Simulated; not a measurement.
# Relaxation around C on the O site in La₂O₃

C on the O site in La₂O₃, a crystal with space group P3̄m1: neutral, in a supercell of 90 atoms whose total spin moment was set to 2 μB. The atoms were relaxed with PBEsol.

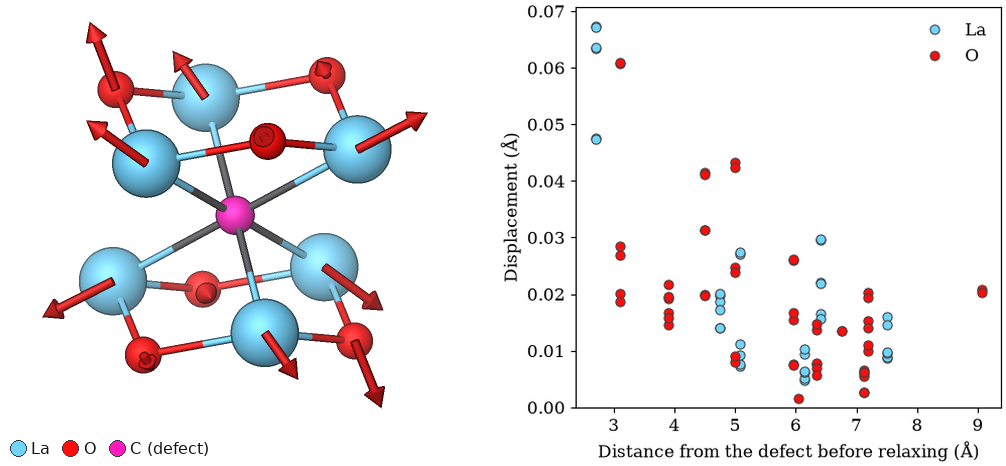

Left: the surroundings of the defect before relaxing, with arrows 22 times as long as the displacements. Right: how far each other atom moves.

The nearest neighbours of the C atom are six La. Their distance from it grows from 2.70 to 2.75 Å on average. The largest displacement of another atom is 0.07 Å; beyond 5.9 Å, half the shortest distance between a defect and its periodic image, no atom moves by more than 0.03 Å.

Measured cost: 15 min on 4 threads of Arm Neoverse V2, shared host (relaxation of atoms, PBEsol, spin-polarised, La36CO53, 90 atoms, k-mesh 1×1×1, cutoff 420 eV).
